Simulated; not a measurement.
# Charge state −1 of Na_W in Na2WO4 (Fd-3m)

How does the lattice of Na2WO4 (Fd-3m) respond to Na_W at charge −1, and which states lie at the filling edge? The model is a cell of 56 host atoms with 1 W taken out and 1 Na put in.

Calculated with an electronic-structure code; plane-wave PAW DFT, PBEsol; relaxation and single points of a defect supercell at fixed charge in a uniform background.

In doubt: warnings of the run leave room for a lower electronic state, so energies may not be the lowest and differences between runs may mislead.

### 1. Starting point

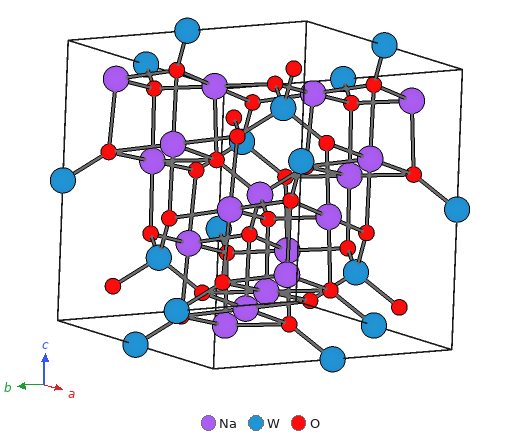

The cell as given, from a free direction (sodium purple, tungsten blue, oxygen red). Some periodic images of atoms are drawn too.

The cell holds 56 atoms: 17 Na, 7 W and 32 O. Its edges and angles: a = 9.109 Å, b = 9.109 Å, c = 9.109 Å, α = 90.0°, β = 90.0°, γ = 90.0°. It derives from Na2WO4 (space group Fd-3m). Nearest the centre at fractional (0.500, 0.500, 0.500): Na24 at 0.00 Å, O53 at 1.79 Å, O42 at 1.79 Å, O47 at 1.79 Å, O52 at 1.79 Å, O32 at 3.75 Å, O25 at 3.75 Å, O26 at 3.75 Å. The cell carries charge −1.

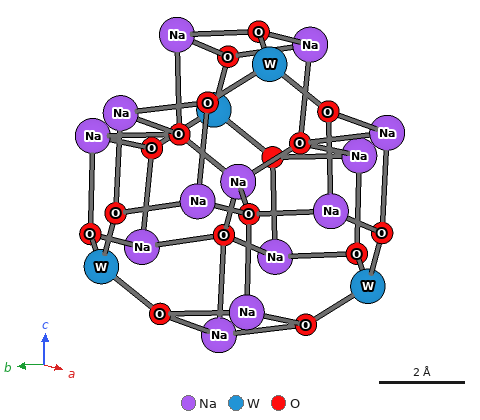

The atoms within 5 Å of the centre.

The host's dielectric constants go in as inputs: 2.87 for the electrons alone, 6.09 with the ions, from a response run on this crystal (DFPT, PBEsol) at that run's own cell.

The cell's shortest repeat is 9.1 Å.

### 2. Relaxation, PBEsol

Each atom starts 0.05 Å or so off its site in a random direction: a symmetric start keeps its symmetry, and would miss off-centre moves and Jahn–Teller distortions. Forces are taken at one point at (¼, ¼, ¼). The cell holds 1 electron more than the neutral one, with a uniform background that keeps it neutral on the whole.

A first try with fixed occupations did not converge (100 cycles in all, 52 s). This run has a Fermi–Dirac width of 0.01 eV.

Input file qm1.relax_smeared/input.yaml:

```yaml
crystal:
  lattice:
    - [9.1091061, 0.0, 0.0]
    - [0.0, 9.1091061, 0.0]
    - [0.0, 0.0, 9.1091061]
  atoms:
    - { symbol: Na, position: [0.125, 0.375, 0.375] }
    - { symbol: Na, position: [0.125, 0.875, 0.875] }
    - { symbol: Na, position: [0.625, 0.375, 0.875] }
    - { symbol: Na, position: [0.625, 0.875, 0.375] }
    - { symbol: Na, position: [0.375, 0.125, 0.375] }
    - { symbol: Na, position: [0.375, 0.625, 0.875] }
    - { symbol: Na, position: [0.875, 0.125, 0.875] }
    - { symbol: Na, position: [0.875, 0.625, 0.375] }
    - { symbol: Na, position: [0.375, 0.375, 0.125] }
    - { symbol: Na, position: [0.375, 0.875, 0.625] }
    - { symbol: Na, position: [0.875, 0.375, 0.625] }
    - { symbol: Na, position: [0.875, 0.875, 0.125] }
    - { symbol: Na, position: [0.125, 0.125, 0.125] }
    - { symbol: Na, position: [0.125, 0.625, 0.625] }
    - { symbol: Na, position: [0.625, 0.125, 0.625] }
    - { symbol: Na, position: [0.625, 0.625, 0.125] }
    - { symbol: W, position: [0.25, 0.25, 0.75] }
    - { symbol: W, position: [0.25, 0.75, 0.25] }
    - { symbol: W, position: [0.75, 0.25, 0.25] }
    - { symbol: W, position: [0.75, 0.75, 0.75] }
    - { symbol: W, position: [0.0, 0.0, 0.5] }
    - { symbol: W, position: [0.0, 0.5, 0.0] }
    - { symbol: W, position: [0.5, 0.0, 0.0] }
    - { symbol: Na, position: [0.5, 0.5, 0.5] }
    - { symbol: O, position: [0.36328797, 0.13671203, 0.63671203] }
    - { symbol: O, position: [0.36328797, 0.63671203, 0.13671203] }
    - { symbol: O, position: [0.86328797, 0.13671203, 0.13671203] }
    - { symbol: O, position: [0.86328797, 0.63671203, 0.63671203] }
    - { symbol: O, position: [0.13671203, 0.36328797, 0.63671203] }
    - { symbol: O, position: [0.13671203, 0.86328797, 0.13671203] }
    - { symbol: O, position: [0.63671203, 0.36328797, 0.13671203] }
    - { symbol: O, position: [0.63671203, 0.86328797, 0.63671203] }
    - { symbol: O, position: [0.13671203, 0.13671203, 0.86328797] }
    - { symbol: O, position: [0.13671203, 0.63671203, 0.36328797] }
    - { symbol: O, position: [0.63671203, 0.13671203, 0.36328797] }
    - { symbol: O, position: [0.63671203, 0.63671203, 0.86328797] }
    - { symbol: O, position: [0.36328797, 0.36328797, 0.86328797] }
    - { symbol: O, position: [0.36328797, 0.86328797, 0.36328797] }
    - { symbol: O, position: [0.86328797, 0.36328797, 0.36328797] }
    - { symbol: O, position: [0.86328797, 0.86328797, 0.86328797] }
    - { symbol: O, position: [0.38671203, 0.11328797, 0.11328797] }
    - { symbol: O, position: [0.38671203, 0.61328797, 0.61328797] }
    - { symbol: O, position: [0.88671203, 0.11328797, 0.61328797] }
    - { symbol: O, position: [0.88671203, 0.61328797, 0.11328797] }
    - { symbol: O, position: [0.11328797, 0.38671203, 0.11328797] }
    - { symbol: O, position: [0.11328797, 0.88671203, 0.61328797] }
    - { symbol: O, position: [0.61328797, 0.38671203, 0.61328797] }
    - { symbol: O, position: [0.61328797, 0.88671203, 0.11328797] }
    - { symbol: O, position: [0.11328797, 0.11328797, 0.38671203] }
    - { symbol: O, position: [0.11328797, 0.61328797, 0.88671203] }
    - { symbol: O, position: [0.61328797, 0.11328797, 0.88671203] }
    - { symbol: O, position: [0.61328797, 0.61328797, 0.38671203] }
    - { symbol: O, position: [0.38671203, 0.38671203, 0.38671203] }
    - { symbol: O, position: [0.38671203, 0.88671203, 0.88671203] }
    - { symbol: O, position: [0.88671203, 0.38671203, 0.88671203] }
    - { symbol: O, position: [0.88671203, 0.88671203, 0.38671203] }
  host:
    repeats: [1, 1, 1]
    atoms:
      - { symbol: Na, position: [0.125, 0.375, 0.375] }
      - { symbol: Na, position: [0.125, 0.875, 0.875] }
      # ... 54 more atoms of the perfect host
total_charge: -1
basis:
  ecutwfc: 420
  xc_grid: 2
hamiltonian:
  xc: pbesol
kpoints:
  mp_grid: { grid: [1, 1, 1], shift: [0.25, 0.25, 0.25] }
scf:
  occupations: { method: fermi_dirac, width: 0.01 }
  max_iter: 100
output:
  forces: true
  charged_corrections:
    epsilon: 2.87
    static_epsilon: 6.09
    defect_position: [0.5, 0.5, 0.5]
relax:
  f_tol: 0.02
  max_steps: 80
  random_displacement: { amplitude: 0.05, seed: 8253 }
checkpoint:
  write: "../qm1.relax_smeared.run"
  compress: false
  write_wavefunctions: true
  write_every: 100000
```

Command:

```sh
> dft run input.yaml --threads 4 --pin off --max-ram 7536MiB --backend cpu --events-out ev --progress --plain --runs-dir out
```

Numbers of over 12 decimals in the logs are rounded to 6 here.

The log of the run:

```text
[... repeated set-up lines and file paths are left out, and long positions are rounded to six places ...]
Engine: dft, aarch64-unknown-linux-gnu
Pseudopotentials: kind: paw
Pseudopotential: Na, paw, valence charge 9, recommended cutoff 420 eV (normal), Na.paw
Pseudopotential: W, paw, valence charge 14, recommended cutoff 420 eV (normal), W.paw
Pseudopotential: O, paw, valence charge 6, recommended cutoff 420 eV (normal), O.paw
Functional definition: PBEsol
  exchange = pbesol_x
  correlation = pbesol_c
Crystal: 56 atoms, lattice volume = 755.835 Å³
Basis set: ecut = 420 eV, 14771 PW (Γ), exchange–correlation on 128×128×128 points (8 copies of the dense FFT grid, shifted against one another)
Bands: 278, of which v1, the nominal top of the filled ones, is band 222 counted from 1 (221 counted from 0)
Symmetry: 1 space group operations
k-points: 1
Non-local potential: Na, projectors of the file, l = 0: 3, l = 1: 2, l = 2: 1
Non-local potential: W, projectors of the file, l = 0: 3, l = 1: 2, l = 2: 2, l = 3: 1
Non-local potential: O, projectors of the file, l = 0: 2, l = 1: 2, l = 2: 1
PAW form: soft (Blöchl's): semilocal exchange-correlation on the pseudo side does not see the compensation charge
PAW frozen core: Na, regenerated for the run's functional, and the local potential with it (the file was generated under x = pbe(κ = 0.804, μ = 0.219515), c = pbe(β = 0.066725))
PAW frozen core: W, regenerated for the run's functional, and the local potential with it (the file was generated under x = pbe(κ = 0.804, μ = 0.219515), c = pbe(β = 0.066725))
PAW frozen core: O, regenerated for the run's functional, and the local potential with it (the file was generated under x = pbe(κ = 0.804, μ = 0.219515), c = pbe(β = 0.066725))
PAW one-centre angular grid: Na, 110 points (default); XC on 64 Gauss nodes
PAW one-centre angular grid: W, 590 points (default); XC on 64 Gauss nodes
PAW one-centre angular grid: O, 110 points (default); XC on 64 Gauss nodes
Initial density: superposition of atomic densities (neutral atoms scaled as one to the charged cell's electrons: chi_scale 0, normalization atom), corrected by the library's trained network
Initial wavefunctions: pseudopotential atomic-orbital guess
Functional: x = pbesol(κ = 0.804, μ = 0.123457), c = pbesol(β = 0.046)
SCF iter   1: F=—  HF=-114846.297842 eV  |F-HF|=—  |Δ(HF+E_count)|=         —  Δρ=3.09e-2  dr2=4.39e0  ethr=1.77e-3  ⟨swp⟩=6.0  Hψ=962  notcnv=0  defer=45
preconditioner: auto → LDOS  [metal: Δε(μ)=0.008 eV  Ē_g=16.240 eV  σ=0.010 eV  W_gap=0.19  n_scr=202 (ndim 8)  ℏωp=25.4 eV  f_vac=0.049  D(μ)=98.87/eV (n_scr^D=1418)  β→1.0]
SCF iter   2: F=—  HF=-114848.517878 eV  |F-HF|=—  |Δ(HF+E_count)|=    2.22e0  Δρ=6.59e-2  dr2=2.08e1  ethr=9.89e-4  ⟨swp⟩=3.0  Hψ=511  notcnv=0  defer=47  recentre
SCF iter   3: F=—  HF=-114845.907584 eV  |F-HF|=—  |Δ(HF+E_count)|=    2.61e0  Δρ=4.13e-2  dr2=1.65e1  ethr=9.89e-4  ⟨swp⟩=3.0  Hψ=696  notcnv=0  defer=47
SCF iter   4: F=—  HF=-114845.528060 eV  |F-HF|=—  |Δ(HF+E_count)|=   3.80e-1  Δρ=2.18e-2  dr2=1.99e0  ethr=9.89e-4  ⟨swp⟩=2.0  Hψ=232  notcnv=0  defer=47
SCF iter   5: F=—  HF=-114845.842966 eV  |F-HF|=—  |Δ(HF+E_count)|=   3.15e-1  Δρ=4.24e-2  dr2=1.49e1  ethr=4.48e-4  ⟨swp⟩=2.0  Hψ=328  notcnv=0  defer=47  recentre
SCF iter   6: F=—  HF=-114845.592965 eV  |F-HF|=—  |Δ(HF+E_count)|=   2.50e-1  Δρ=2.85e-2  dr2=5.38e0  ethr=4.48e-4  ⟨swp⟩=1.0  Hψ=320  notcnv=0  defer=47
SCF iter   7: F=—  HF=-114845.585707 eV  |F-HF|=—  |Δ(HF+E_count)|=   7.26e-3  Δρ=2.95e-2  dr2=6.37e0  ethr=4.48e-4  ⟨swp⟩=1.0  Hψ=231  notcnv=0  defer=47
SCF iter   8: F=—  HF=-114845.575101 eV  |F-HF|=—  |Δ(HF+E_count)|=   1.06e-2  Δρ=3.27e-2  dr2=8.29e0  ethr=4.48e-4  ⟨swp⟩=1.0  Hψ=231  notcnv=0  defer=47
SCF iter   9: F=—  HF=-114845.706141 eV  |F-HF|=—  |Δ(HF+E_count)|=   1.31e-1  Δρ=3.86e-2  dr2=7.05e0  ethr=4.48e-4  ⟨swp⟩=1.0  Hψ=231  notcnv=0  defer=47
SCF iter  10: F=—  HF=-114845.535691 eV  |F-HF|=—  |Δ(HF+E_count)|=   1.70e-1  Δρ=2.89e-2  dr2=5.72e0  ethr=4.48e-4  ⟨swp⟩=1.0  Hψ=231  notcnv=0  defer=47
SCF iter  11: F=—  HF=-114845.524625 eV  |F-HF|=—  |Δ(HF+E_count)|=   1.11e-2  Δρ=2.79e-2  dr2=6.65e0  ethr=4.48e-4  ⟨swp⟩=1.0  Hψ=231  notcnv=0  defer=47
SCF iter  12: F=—  HF=-114845.484539 eV  |F-HF|=—  |Δ(HF+E_count)|=   4.01e-2  Δρ=2.11e-2  dr2=4.01e0  ethr=4.48e-4  ⟨swp⟩=1.0  Hψ=231  notcnv=0  defer=47
SCF iter  13: F=—  HF=-114845.478430 eV  |F-HF|=—  |Δ(HF+E_count)|=   6.11e-3  Δρ=1.69e-2  dr2=2.56e0  ethr=4.48e-4  ⟨swp⟩=1.0  Hψ=231  notcnv=0  defer=47
SCF iter  14: F=—  HF=-114845.464807 eV  |F-HF|=—  |Δ(HF+E_count)|=   1.36e-2  Δρ=1.03e-2  dr2=6.31e-1  ethr=4.48e-4  ⟨swp⟩=1.0  Hψ=320  notcnv=0  defer=47
SCF iter  15: F=—  HF=-114845.458720 eV  |F-HF|=—  |Δ(HF+E_count)|=   6.09e-3  Δρ=8.21e-3  dr2=2.21e-1  ethr=1.42e-4  ⟨swp⟩=1.0  Hψ=231  notcnv=0  defer=47
SCF iter  16: F=—  HF=-114845.456607 eV  |F-HF|=—  |Δ(HF+E_count)|=   2.11e-3  Δρ=9.84e-3  dr2=6.42e-1  ethr=4.98e-5  ⟨swp⟩=1.0  Hψ=231  notcnv=0  defer=47  recentre
SCF iter  17: F=—  HF=-114845.456195 eV  |F-HF|=—  |Δ(HF+E_count)|=   4.12e-4  Δρ=8.39e-3  dr2=4.65e-1  ethr=4.98e-5  ⟨swp⟩=1.0  Hψ=231  notcnv=0  defer=47
SCF iter  18: F=—  HF=-114845.451990 eV  |F-HF|=—  |Δ(HF+E_count)|=   4.21e-3  Δρ=4.24e-3  dr2=1.24e-1  ethr=4.98e-5  ⟨swp⟩=1.0  Hψ=231  notcnv=0  defer=47
SCF iter  19: F=—  HF=-114845.453837 eV  |F-HF|=—  |Δ(HF+E_count)|=   1.85e-3  Δρ=7.07e-3  dr2=2.10e-1  ethr=2.80e-5  ⟨swp⟩=1.0  Hψ=231  notcnv=0  defer=47
SCF iter  20: F=—  HF=-114845.450302 eV  |F-HF|=—  |Δ(HF+E_count)|=   3.53e-3  Δρ=3.48e-3  dr2=7.87e-2  ethr=2.80e-5  ⟨swp⟩=1.0  Hψ=231  notcnv=0  defer=47
SCF iter  21: F=—  HF=-114845.449492 eV  |F-HF|=—  |Δ(HF+E_count)|=   8.11e-4  Δρ=3.70e-3  dr2=9.95e-2  ethr=1.77e-5  ⟨swp⟩=1.0  Hψ=231  notcnv=0  defer=47
SCF iter  22: F=—  HF=-114845.448219 eV  |F-HF|=—  |Δ(HF+E_count)|=   1.27e-3  Δρ=2.98e-3  dr2=4.96e-2  ethr=1.77e-5  ⟨swp⟩=1.0  Hψ=231  notcnv=0  defer=47
SCF iter  23: F=—  HF=-114845.447127 eV  |F-HF|=—  |Δ(HF+E_count)|=   1.09e-3  Δρ=2.29e-3  dr2=4.27e-2  ethr=1.12e-5  ⟨swp⟩=1.0  Hψ=231  notcnv=0  defer=47
SCF iter  24: F=—  HF=-114845.445986 eV  |F-HF|=—  |Δ(HF+E_count)|=   1.14e-3  Δρ=2.07e-3  dr2=3.41e-2  ethr=9.63e-6  ⟨swp⟩=1.0  Hψ=231  notcnv=0  defer=47
SCF iter  25: F=—  HF=-114845.444205 eV  |F-HF|=—  |Δ(HF+E_count)|=   1.78e-3  Δρ=2.03e-3  dr2=2.81e-2  ethr=7.69e-6  ⟨swp⟩=1.0  Hψ=231  notcnv=0  defer=47
SCF iter  26: F=—  HF=-114845.443853 eV  |F-HF|=—  |Δ(HF+E_count)|=   3.52e-4  Δρ=1.93e-3  dr2=2.76e-2  ethr=6.34e-6  ⟨swp⟩=2.0  Hψ=232  notcnv=0  defer=47
[...]
SCF iter  39: F=—  HF=-114850.209992 eV  |F-HF|=—  |Δ(HF+E_count)|=   1.22e-6  Δρ=7.20e-5  dr2=4.64e-5  ethr=1.70e-8  ⟨swp⟩=1.0  Hψ=239  notcnv=0  defer=39
SCF iter  40: F=—  HF=-114850.209992 eV  |F-HF|=—  |Δ(HF+E_count)|=   2.47e-7  Δρ=1.05e-4  dr2=1.11e-4  ethr=1.05e-8  ⟨swp⟩=1.0  Hψ=239  notcnv=0  defer=39  recentre
SCF iter  41: F=—  HF=-114850.209992 eV  |F-HF|=—  |Δ(HF+E_count)|=   2.41e-7  Δρ=9.63e-5  dr2=8.33e-5  ethr=1.05e-8  ⟨swp⟩=1.0  Hψ=239  notcnv=0  defer=39
SCF iter  42: F=—  HF=-114850.209989 eV  |F-HF|=—  |Δ(HF+E_count)|=   2.19e-6  Δρ=1.06e-4  dr2=1.14e-4  ethr=1.05e-8  ⟨swp⟩=1.0  Hψ=239  notcnv=0  defer=39
SCF iter  43: F=—  HF=-114850.209990 eV  |F-HF|=—  |Δ(HF+E_count)|=   2.57e-7  Δρ=8.58e-5  dr2=7.63e-5  ethr=1.05e-8  ⟨swp⟩=1.0  Hψ=239  notcnv=0  defer=39
SCF iter  44: F=—  HF=-114850.209989 eV  |F-HF|=—  |Δ(HF+E_count)|=   1.04e-6  Δρ=7.16e-5  dr2=4.92e-5  ethr=1.05e-8  ⟨swp⟩=1.0  Hψ=239  notcnv=0  defer=39
SCF iter  45: F=—  HF=-114850.209988 eV  |F-HF|=—  |Δ(HF+E_count)|=   9.28e-7  Δρ=7.24e-5  dr2=4.68e-5  ethr=1.05e-8  ⟨swp⟩=1.0  Hψ=320  notcnv=0  defer=39
SCF iter  46: F=—  HF=-114850.209986 eV  |F-HF|=—  |Δ(HF+E_count)|=   1.25e-6  Δρ=6.90e-5  dr2=4.38e-5  ethr=1.05e-8  ⟨swp⟩=1.0  Hψ=239  notcnv=0  defer=39
SCF iter  47: F=—  HF=-114850.209987 eV  |F-HF|=—  |Δ(HF+E_count)|=   8.95e-7  Δρ=1.11e-4  dr2=1.36e-4  ethr=9.86e-9  ⟨swp⟩=1.0  Hψ=239  notcnv=0  defer=39  recentre
SCF iter  48: F=—  HF=-114850.209988 eV  |F-HF|=—  |Δ(HF+E_count)|=   3.79e-7  Δρ=6.51e-5  dr2=3.78e-5  ethr=9.86e-9  ⟨swp⟩=1.0  Hψ=239  notcnv=0  defer=39
SCF iter  49: F=—  HF=-114850.209990 eV  |F-HF|=—  |Δ(HF+E_count)|=   2.81e-6  Δρ=1.90e-4  dr2=3.64e-4  ethr=8.50e-9  ⟨swp⟩=1.0  Hψ=239  notcnv=0  defer=39  recentre
SCF iter  50: F=—  HF=-114850.209989 eV  |F-HF|=—  |Δ(HF+E_count)|=   1.29e-6  Δρ=9.74e-5  dr2=1.23e-4  ethr=8.50e-9  ⟨swp⟩=1.0  Hψ=239  notcnv=0  defer=39
SCF iter  51: F=—  HF=-114850.209989 eV  |F-HF|=—  |Δ(HF+E_count)|=   1.79e-7  Δρ=1.06e-4  dr2=1.63e-4  ethr=8.50e-9  ⟨swp⟩=1.0  Hψ=239  notcnv=0  defer=39
SCF iter  52: F=—  HF=-114850.209989 eV  |F-HF|=—  |Δ(HF+E_count)|=   2.48e-7  Δρ=1.21e-4  dr2=2.03e-4  ethr=8.50e-9  ⟨swp⟩=1.0  Hψ=239  notcnv=0  defer=39
SCF iter  53: F=—  HF=-114850.209988 eV  |F-HF|=—  |Δ(HF+E_count)|=   8.71e-7  Δρ=1.05e-4  dr2=1.61e-4  ethr=8.50e-9  ⟨swp⟩=1.0  Hψ=239  notcnv=0  defer=39
SCF iter  54: F=—  HF=-114850.209989 eV  |F-HF|=—  |Δ(HF+E_count)|=   3.88e-7  Δρ=1.01e-4  dr2=1.46e-4  ethr=8.50e-9  ⟨swp⟩=1.0  Hψ=521  notcnv=0
Mixer restart at iter 54: flushing history
iteration 54: the SCF's residuals had fallen too slowly under its mixing. It goes on by minimising its free energy, and can end on another state than longer mixing would; [...]
SCF iter  55: F=—  HF=-114850.209990 eV  |F-HF|=—  |Δ(HF+E_count)|=   1.53e-6  Δρ=1.06e-4  dr2=4.45e-5  ethr=8.50e-9  ⟨swp⟩=1.0  Hψ=833  notcnv=0
SCF iter  56: F=—  HF=-114850.209988 eV  |F-HF|=—  |Δ(HF+E_count)|=   1.90e-6  Δρ=4.18e-5  dr2=5.15e-6  ethr=8.50e-9  ⟨swp⟩=1.0  Hψ=560  notcnv=0
SCF iter  57: F=—  HF=-114850.209988 eV  |F-HF|=—  |Δ(HF+E_count)|=   2.10e-7  Δρ=1.15e-5  dr2=3.80e-7  ethr=1.16e-9  ⟨swp⟩=1.0  Hψ=560  notcnv=0
SCF iter  58: F=-114850.209988 eV  HF=-114850.209988 eV  |F-HF|=7.86e-10  |Δ(HF+E_count)|=   1.47e-8  Δρ=6.37e-7  dr2=1.17e-9  ethr=2.25e-11  ⟨swp⟩=2.0  Hψ=660  notcnv=0
SCF iter  59: F=-114850.209988 eV  HF=-114850.209988 eV  |F-HF|=7.42e-10  |Δ(HF+E_count)|=  1.46e-11  Δρ=6.37e-7  dr2=1.18e-9  ethr=1.00e-12  ⟨swp⟩=1.0  Hψ=660  notcnv=0
SCF 6 converged in 59 iterations: F = -114850.209988 eV  dr2 = 1.18e-9
relax step   6: F+E_penalty+E_count = -114850.20998820 eV  Δ(F+E_penalty+E_count) = -8.967e-4 eV  max|allowed force component| = 5.721e-3 eV/Å  Δτ_max = 0.0100 Å  (59 SCF iters, accepted)
NSCF: frozen V_eff on 1 k-points
the band table was solved once a step of the walk had ended and its energy, with any forces and stress, was formed, with the checks that follow a solve (1041 applications of the Hamiltonian). They found nothing against the state; [...]
SCF converged after 59 iterations
Free energy (F): -114850.209988 eV
Harris-Foulkes:  -114850.209988 eV  (|F-HF|=7.42e-10)
Internal energy: -114850.135275 eV  (E = F + TS)
E sigma→0 (E₀):  -114850.172632 eV
Entropy (-TS):   -0.074713 eV (-1.334 meV/atom)
Fermi energy:    4.702803 eV
--- Per-component energies (eV) ---
  E_band       = -5810.751843
  E_kinetic    = 10773.819579
  E_local      = -40531.862678  (includes V_loc(G=0)·N_el)
  E_nonlocal   = 3543.258705
  E_hartree    = 14285.496913
  E_xc         = -4829.073474
  E_vxc        = -5488.089283  (∫ρ·V_xc dr)
  E_paw        = -68227.102592  (= ΣΔE_a)
  E_vpaw       = -2678.951266  (= ΣTr[D̂ρ^β])
  E_aug_tail   = 0.078593  (compensation charges beyond the density's cutoff)
  E_ewald      = -29868.361874
  E_core_change = 3.611552  (= ΣΔE_core)
  E_smearing   = -0.074713  (= −TS)
  E_closure    = 0.000000  (closes the sum)
  E_deformation_potential = -13.900676  (in the stress; not in F)
  Σ components = -114850.209988   (vs F -114850.209988, Δ=0.00e0)
--- Forces (eV/Å), atoms counted from 1 ---
  atom   1  Na    -0.00053533     0.00125501    -0.00028723
  atom   2  Na     0.00019659    -0.00013632    -0.00092439
  [... 21 atoms left out ...]
  atom  24  Na     0.00010280     0.00107561     0.00130502
  atom  25  O     -0.00210919     0.00159284     0.00143403
  atom  26  O      0.00012441     0.00021075     0.00090009
  [... 5 atoms left out ...]
  atom  32  O     -0.00081718     0.00070790    -0.00137620
  [... 1 atom left out ...]
  atom  34  O      0.00036987     0.00081969    -0.00066986
  atom  35  O      0.00093307     0.00120671    -0.00251852
  [... 6 atoms left out ...]
  atom  42  O      0.00108116     0.00001046    -0.00188295
  [... 4 atoms left out ...]
  atom  47  O      0.00126813    -0.00098972    -0.00003317
  [... 4 atoms left out ...]
  atom  52  O     -0.00129408    -0.00103918     0.00036832
  atom  53  O     -0.00012420     0.00035749    -0.00130918
  [... 3 atoms left out ...]
  max |Σ_I F_I| component: 1.35e-4 eV/Å
--- Charged-cell corrections in eV (Makov–Payne, q = -1.000 e, ε = 6.090) ---
  F (periodic)     = -114850.209988  (uncorrected; the corrections below are reported, never added to it)
  E_corr1          = +0.368242  (monopole, q²α_M/2εL)
  F Makov-Payne    = -114849.841746  (F + E_corr1; no measured alignment; for a localised charge, not one spread in a band: unchecked)
  no potential alignment in this run, which stands beside a crystal: run the host's input off dft write-host-input, and read the two finished runs by dft place-levels (neither reads a slab, a wire or a sheet, whose cell leaves a vacuum)
--- Band table (eV) ---
  k-point 0: bands = ["-69.0530", "-69.0528", "-69.0511", "-69.0443", [... 270 left out ...] "14.3369", "14.4182", "14.4656", "14.5836"]
--- Relaxed structure (6 steps of the walk, 6 accepted, 0 SCFs on fresh bases) ---
  F+E_penalty+E_count = -114850.20998820 eV   max|allowed force component| = 5.721e-3 eV/Å
  atoms:
    - { symbol: Na, position: [0.120635, 0.373497, 0.374859] }
    - { symbol: Na, position: [0.126077, 0.872927, 0.874150] }
    [... 21 atoms left out ...]
    - { symbol: Na, position: [0.499677, 0.499748, 0.500182] }
    - { symbol: O, position: [0.362314, 0.134612, 0.637675] }
    - { symbol: O, position: [0.362442, 0.636460, 0.135867] }
    [... 5 atoms left out ...]
    - { symbol: O, position: [0.636790, 0.864063, 0.637706] }
    [... 1 atom left out ...]
    - { symbol: O, position: [0.135022, 0.636420, 0.363343] }
    - { symbol: O, position: [0.636694, 0.134766, 0.363335] }
    [... 6 atoms left out ...]
    - { symbol: O, position: [0.362733, 0.635904, 0.637325] }
    [... 4 atoms left out ...]
    - { symbol: O, position: [0.635962, 0.362732, 0.637118] }
    [... 4 atoms left out ...]
    - { symbol: O, position: [0.636603, 0.636304, 0.363510] }
    - { symbol: O, position: [0.362766, 0.362436, 0.363843] }
    [... 3 atoms left out ...]
```

Run time: 8.2 min. Hardware: 4 threads of Arm Neoverse V1, shared host; peak memory 1.7 GiB.

(Continued in part 2 of 2.)

[Logs are printed without paths, hosts, clocks, repeated set-up lines and the standing remarks that a program may print on its own settings, such as how far it seeks lower states.]

[Hosts, paths, dates, database ids (printed as entryN), source tags and the programs' standing remarks are cut or masked in the printed files.]

[A defect's name tells the site on which it was built; relaxed atoms can leave that site.]

[For some hosts the program warned that the k-mesh of the response run may be too coarse for force constants and the static dielectric constant; such warnings are not shown here.]
